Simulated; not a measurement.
# GeH₄ (singlet): from Hartree-Fock to the top rungs at distance Ge1–H2 = 5.123 Å, 6-31G, part 2 of 2

Gaussian basis; 6-31G, core rule «outside noble gas», up to 14 orbitals frozen. The steps go on from the part before.

### 12 CASSCF and NEVPT2, 2 electrons in 2 orbitals

in.yaml reads:

```yaml
crystal:
  periodic: [false, false, false]
  atoms:
    - {symbol: Ge, position_ang: [-0.027191, -0.027279, -0.027243]}
    - {symbol: H, position_ang: [2.925455, 2.934965, 2.931155]}
    - {symbol: H, position_ang: [-0.915076, -0.911300, 0.858418]}
    - {symbol: H, position_ang: [-0.911016, 0.857234, -0.916467]}
    - {symbol: H, position_ang: [0.860196, -0.914970, -0.909728]}
basis:
  gaussian: {orbitals: 6-31G}
correlation: {method: sc_nevpt2, electrons: outside_noble_gas, active_space: {window: {electrons: 2, orbitals: 2}}}
```

On the command line:

```bash
> dft run in.yaml --threads 1 --pin off --events-out ev --progress --plain --max-ram 4096MiB --backend cpu
```

Log:

```text
Functional definition: HF
  name "HF"
  cite "Fock, Z. Phys. 61, 126 (1930) doi:10.1007/BF01340294"
  parent pbe
  exchange = exact_x
  correlation = 0
379 factors; integrals over basis functions are off by at most 4.7e-4 eV
mean field evaluation 1: about -56515.4440 eV, gradient 1.6e1 eV
mean field evaluation 2: about -56515.4444 eV, gradient 1.6e1 eV
mean field evaluation 4: about -56518.7976 eV, gradient 6.3e0 eV
mean field evaluation 8: about -56519.1701 eV, gradient 9.9e-2 eV
mean field evaluation 16: about -56518.6806 eV, gradient 2.3e-2 eV
mean field -56519.17018610 eV, -2077.0411942695 hartree, gradient 9.1e-7 eV, S^2 0.000000; 2 other end points of the search recorded, 0 dependent functions left out; unrestricted orbitals would lower it
reference -56519.17018610 eV, -2077.0411942695 hartree; 18, 18 occupied and 19, 19 virtual orbitals, 379 factors
state -56523.71690826 eV, -2077.2082832272 hartree
state -56523.71690826 eV, -2077.2082832272 hartree; corrected -56525.06872859 eV, -2077.2579617079 hartree
Total energy: -56525.06872859 eV, -2077.2579617079 hartree
```

It took 0.61 s on 1 thread of AMD EPYC 7R13, shared host.

From the report: 4 determinants; active occupations 1.04, 0.96.

### 13 CASSCF and MRCISD+Q, 8 electrons in 8 orbitals

Changes to in.yaml since step 12:

```diff
@@ -10,2 +10,2 @@
   gaussian: {orbitals: 6-31G}
-correlation: {method: sc_nevpt2, electrons: outside_noble_gas, active_space: {window: {electrons: 2, orbitals: 2}}}
+correlation: {method: fic_mrcisd_q, electrons: outside_noble_gas, active_space: {window: {electrons: 8, orbitals: 8}, shells: [{species: Ge, l: s, shell: 4}, {species: Ge, l: p, shell: 4}, {species: H, l: s, shell: 1}]}}
```

Launched as before.

Log (excerpt; [...] marks lines left out):

```text
Functional definition: HF
  name "HF"
  cite "Fock, Z. Phys. 61, 126 (1930) doi:10.1007/BF01340294"
  parent pbe
[...]
645 factors; integrals over basis functions are off by at most 6.9e-8 eV
[...]
mean field -56519.17047594 eV, -2077.0412049211 hartree, gradient 8.7e-6 eV, S^2 0.000000; 2 other end points of the search recorded, 0 dependent functions left out; unrestricted orbitals would lower it
reference -56519.17047594 eV, -2077.0412049211 hartree; 18, 18 occupied and 19, 19 virtual orbitals, 645 factors
state -56525.06946625 eV, -2077.2579888166 hartree
contracted CI cycle   1: correlation 0.00000000 eV, 0.0000000000 hartree, residual 5.65e0 eV
contracted CI cycle   2: correlation -0.52105090 eV, -0.0191482674 hartree, residual 1.35e0 eV
contracted CI cycle   3: correlation -0.55011355 eV, -0.0202163001 hartree, residual 3.15e-1 eV
contracted CI cycle   4: correlation -0.55165134 eV, -0.0202728129 hartree, residual 7.89e-2 eV
contracted CI cycle   5: correlation -0.55175380 eV, -0.0202765781 hartree, residual 1.81e-2 eV
contracted CI cycle   6: correlation -0.55176031 eV, -0.0202768174 hartree, residual 4.75e-3 eV
contracted CI cycle   7: correlation -0.55176068 eV, -0.0202768309 hartree, residual 1.01e-3 eV
state -56525.06946625 eV, -2077.2579888166 hartree; corrected -56525.62847882 eV, -2077.2785321495 hartree
Total energy: -56525.62847882 eV, -2077.2785321495 hartree
Checks for a lower state left out: starts, orbital_swaps
```

It took 3.2 s on 1 thread of AMD EPYC 7R13, shared host.

From the report: 2,500 determinants; active occupations 1.98, 1.97, 1.97, 1.04, 0.96, 0.03, 0.02, 0.02.

### 14 CASSCF and NEVPT2, 8 electrons in 8 orbitals

Changes to in.yaml since step 13:

```diff
@@ -10,2 +10,2 @@
   gaussian: {orbitals: 6-31G}
-correlation: {method: fic_mrcisd_q, electrons: outside_noble_gas, active_space: {window: {electrons: 8, orbitals: 8}, shells: [{species: Ge, l: s, shell: 4}, {species: Ge, l: p, shell: 4}, {species: H, l: s, shell: 1}]}}
+correlation: {method: sc_nevpt2, electrons: outside_noble_gas, active_space: {window: {electrons: 8, orbitals: 8}, shells: [{species: Ge, l: s, shell: 4}, {species: Ge, l: p, shell: 4}, {species: H, l: s, shell: 1}]}}
```

Launched as before.

Log:

```text
Functional definition: HF
  name "HF"
  cite "Fock, Z. Phys. 61, 126 (1930) doi:10.1007/BF01340294"
  parent pbe
  exchange = exact_x
  correlation = 0
645 factors; integrals over basis functions are off by at most 6.9e-8 eV
mean field evaluation 1: about -56515.4180 eV, gradient 1.6e1 eV
mean field evaluation 2: about -56515.4352 eV, gradient 1.6e1 eV
mean field evaluation 4: about -56518.7875 eV, gradient 6.4e0 eV
mean field evaluation 8: about -56519.1681 eV, gradient 5.2e-1 eV
mean field evaluation 16: about -56518.6795 eV, gradient 6.0e-1 eV
mean field -56519.17047594 eV, -2077.0412049211 hartree, gradient 8.7e-6 eV, S^2 0.000000; 2 other end points of the search recorded, 0 dependent functions left out; unrestricted orbitals would lower it
reference -56519.17047594 eV, -2077.0412049211 hartree; 18, 18 occupied and 19, 19 virtual orbitals, 645 factors
state -56525.06946625 eV, -2077.2579888166 hartree
state -56525.06946625 eV, -2077.2579888166 hartree; corrected -56525.47782961 eV, -2077.2729958931 hartree
Total energy: -56525.47782961 eV, -2077.2729958931 hartree
Checks for a lower state left out: starts, orbital_swaps
```

It took 2.7 s on 1 thread of AMD EPYC 7R13, shared host.

From the report: 2,500 determinants; active occupations 1.98, 1.97, 1.97, 1.04, 0.96, 0.03, 0.02, 0.02.

### 15 Full CI

Changes to in.yaml since step 14:

```diff
@@ -10,2 +10,2 @@
   gaussian: {orbitals: 6-31G}
-correlation: {method: sc_nevpt2, electrons: outside_noble_gas, active_space: {window: {electrons: 8, orbitals: 8}, shells: [{species: Ge, l: s, shell: 4}, {species: Ge, l: p, shell: 4}, {species: H, l: s, shell: 1}]}}
+correlation: {method: fci, electrons: outside_noble_gas}
```

On the command line:

```bash
> dft run in.yaml --threads 2 --pin off --events-out ev --progress --plain --max-ram 24576MiB --backend cuda --devices 0, --max-vram 18GiB
```

Log (excerpt; [...] marks lines left out):

```text
Functional definition: HF
  name "HF"
  cite "Fock, Z. Phys. 61, 126 (1930) doi:10.1007/BF01340294"
  parent pbe
[...]
645 factors; integrals over basis functions are off by at most 6.9e-8 eV
[...]
mean field -56519.17047594 eV, -2077.0412049211 hartree, gradient 8.7e-6 eV, S^2 0.000000; 2 other end points of the search recorded, 0 dependent functions left out; unrestricted orbitals would lower it
[...]
determinant -56519.17047594 eV, -2077.0412049211 hartree, with singles and doubles -56524.46573397 eV, -2077.2358020645 hartree
determinant -56518.68087608 eV, -2077.0232124583 hartree, with singles and doubles -56524.28768684 eV, -2077.2292589531 hartree
determinant -56519.17047594 eV, -2077.0412049211 hartree, with singles and doubles -56525.40921154 eV, -2077.2704742257 hartree
determinant -56518.68087608 eV, -2077.0232124583 hartree, with singles and doubles -56525.40132374 eV, -2077.2701843543 hartree
unrestricted determinant -56523.73645520 eV, -2077.2090015640 hartree, S^2 1.0029
14 core orbitals not correlated: weight in the atoms' cores, before any rotation towards them, 0.999 or more for the frozen orbitals, at most 0.001 for the correlated occupied ones
reference -56519.17047594 eV, -2077.0412049211 hartree; 4, 4 occupied and 19, 19 virtual orbitals, 645 factors
state -56525.63525232 eV, -2077.2787810710 hartree
Total energy: -56525.63525232 eV, -2077.2787810710 hartree
```

It took 12 s on 1 × H100 (card shared with other runs) with 2 threads of AMD EPYC 7R13, shared host; peak host memory 0.79 GiB.

From the report: 39,205,625 determinants, symmetry A'.

### 16 How many determinants matter

Natural occupations of the FCI state about the gap (report; correlated orbitals 1 to 10): 1.977, 1.961, 1.961, 1.042, 0.955, 0.033, 0.026, 0.026, 0.004, 0.004. The count of effectively unpaired electrons, Σ n²(2 − n)², is 2.02; a single determinant of this spin has 0.

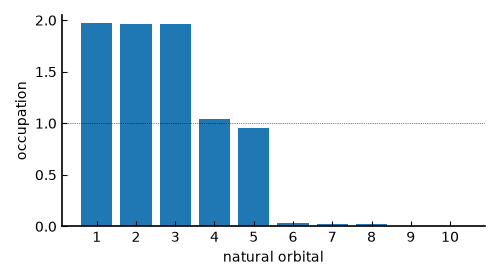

Natural occupations of the FCI state.

### 17 Misses and costs

The yardstick is full CI for this spin, exact in this basis with these frozen cores. Rows without a time come out of other runs: HF, MP2 and CCSD of CCSD(T), CCSDT of CCSDT(Q), CASSCF and MRCISD of the multireference runs.

Differences are taken before rounding.

```
          method  energy from the lowest RHF (kJ/mol)  from FCI (kJ/mol)        time
             RHF                                  0.0             +623.8            
             UHF                               -440.5             +183.2            
            RMP2                               -446.6             +177.1            
            UMP2                               -569.4              +54.3            
            CISD                               -527.7              +96.1      0.55 s
           RCCSD                               -601.9              +21.8            
           UCCSD                               -620.7               +3.1            
        RCCSD(T)                               -637.8              -14.0       1.6 s
        UCCSD(T)                               -622.9               +0.9         2 s
         BCCD(T)                               -631.2               -7.4       1.6 s
          RCCSDT                               -623.3               +0.5            
          UCCSDT                               -623.8                0.0            
       RCCSDT(Q)                               -624.1               -0.3       3.7 s
       UCCSDT(Q)                               -623.9               -0.1       6.5 s
         RCCSDTQ                               -623.8                0.0   8 s (GPU)
         UCCSDTQ                               -623.9               -0.1  24 s (GPU)
     CASSCF pair                               -438.7             +185.1            
     NEVPT2 pair                               -569.1              +54.7      0.61 s
     MRCISD pair                               -615.3               +8.4            
   MRCISD+Q pair                               -624.4               -0.6      0.76 s
  CASSCF valence                               -569.2              +54.6            
  NEVPT2 valence                               -608.6              +15.2       2.7 s
  MRCISD valence                               -622.4               +1.4            
MRCISD+Q valence                               -623.1               +0.7       3.2 s
             FCI                               -623.8                  0  12 s (GPU)
```

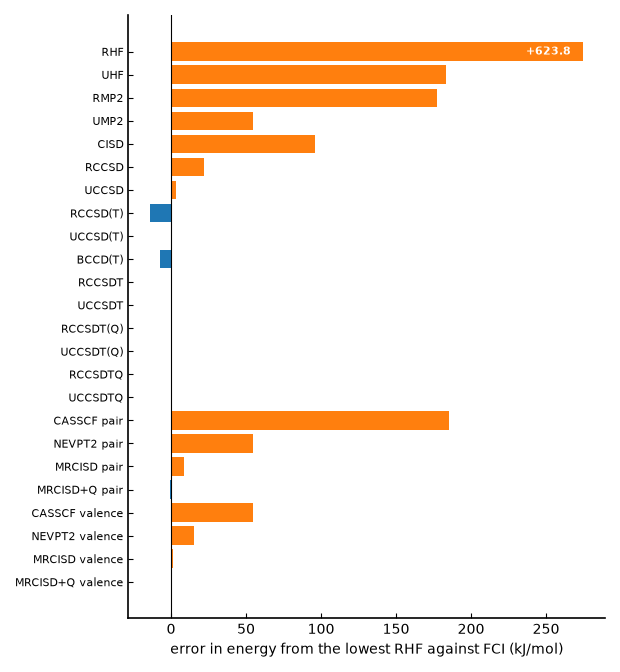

Error of each method against FCI. Bars with a number in them are cut short.

Some runs used a GPU and others CPU threads alone; cost is compared among the CPU runs only.

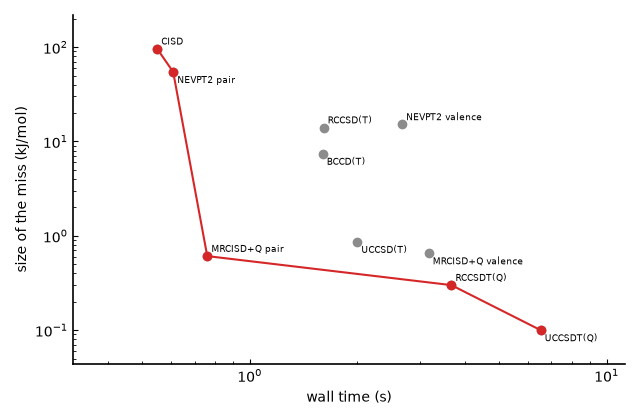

Accuracy for the time spent; red marks the levels that beat every quicker one drawn. Misses under 0.1 kJ/mol are drawn at that value. Times are from a shared host.

The program flags RCCSD(T), BCCD(T), RCCSDT(Q), RCCSDTQ, UCCSDTQ as in doubt (see the logs), so those rows may rest on another solution; read them beside their warnings.

### 18 Outcome

This closing draws on all 2 parts.

| quantity | value |
| --- | --- |
| FCI below the RHF energy | -6.4651 eV |
| RMP2 from FCI | +177.1 kJ/mol |
| UMP2 from FCI | +54.3 kJ/mol |
| RCCSD from FCI | +21.8 kJ/mol |
| RCCSD(T) from FCI | -14.0 kJ/mol |
| UCCSD(T) from FCI | +0.9 kJ/mol |
| RCCSDT(Q) from FCI | -0.3 kJ/mol |
| UCCSDT(Q) from FCI | -0.1 kJ/mol |
| NEVPT2 pair from FCI | +54.7 kJ/mol |
| MRCISD+Q pair from FCI | -0.6 kJ/mol |
| NEVPT2 valence from FCI | +15.2 kJ/mol |
| levels within 1 kcal/mol (43 meV) | UCCSD, UCCSD(T), RCCSDT, UCCSDT, RCCSDT(Q), UCCSDT(Q), RCCSDTQ, UCCSDTQ, MRCISD+Q pair, MRCISD valence, MRCISD+Q valence |
| T1 diagnostic | 0.073 |
| effectively unpaired electrons | 2.02 |

In words: RCCSD(T) misses by -14.0 kJ/mol, 2.3 % of the correlation energy. CCSD(T) misses by -14.0 kJ/mol on the restricted determinant and by +0.9 kJ/mol on the unrestricted one; the two need not hold the same state or core. RCCSD(T), BCCD(T), RCCSDT(Q), MRCISD+Q pair fall below full CI, which methods that aren't variational can do. With 2.0 effectively unpaired electrons against 0 the state is strongly multireference. Of the multireference levels listed MRCISD+Q pair comes nearest in total energy (-0.6 kJ/mol), which doesn't show that its space is the better one. These misses are within one basis, not against nature.

UCCSDT(Q) reaches 0.1 kJ/mol from the reference in 6.5 s; the quickest level in the cost chart, CISD, takes 0.55 s and misses by 96.1 kJ/mol.
